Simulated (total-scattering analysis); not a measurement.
# G(r) of glassy 55GeO₂–17CaO–28Al₂O₃ (mol %)

The sample is glassy 55GeO₂–17CaO–28Al₂O₃ (mol %) at 300 K, 999 atoms in a periodic box. The method: classical molecular dynamics, Morse and Coulomb pair potential with partial charges (Pedone, Malavasi, Menziani, Cormack and Segre, J. Phys. Chem. B 110, 11780 (2006)). The density is 3.68 g/cm³. All curves are averages over 8.4 ps. How it was made: 999 atoms placed at random at 3.26 g/cm³, melted at 4000 K for 8 ps, cooled at 100 K/ps. So fast a quench leaves no time for crystals.

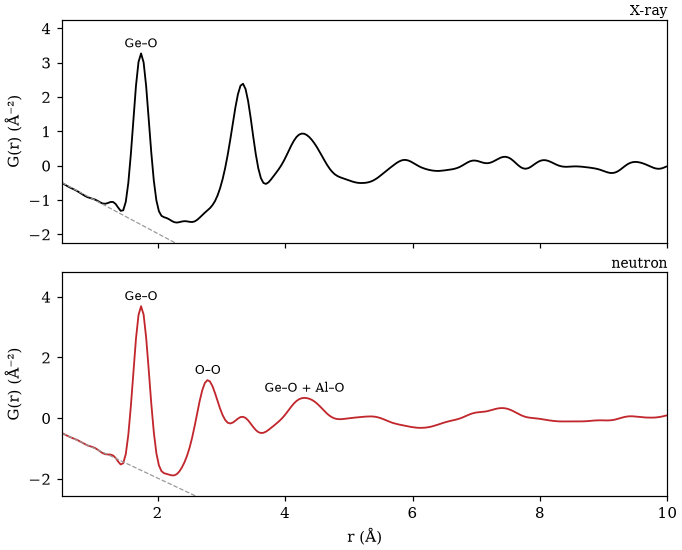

In the X-ray curve the peak at 1.74 Å comes mainly from Ge–O pairs. In the neutron curve the peak at 1.74 Å comes mainly from Ge–O pairs, that at 2.79 Å from O–O pairs and that at 4.31 Å from Ge–O and Al–O pairs together. X-rays bring out Ge–Ge (15 % of their weight at Q = 0, 5 % for neutrons), neutrons O–O (40 % against 14 %). The dashed line is −4πρ₀r, with 0.0786 atoms per Å³; G(r) runs along it at small r, where there are no pairs. The curves include the broadening of a measurement up to Q = 22 Å⁻¹ with a Lorch window.

Values given without a source come from calculations.

Run time: 4.3 min on 1 thread of Arm Neoverse V1, shared host (LAMMPS, dynamics of 43113 steps in all, Ca49Al166Ge162O622, 999 atoms).
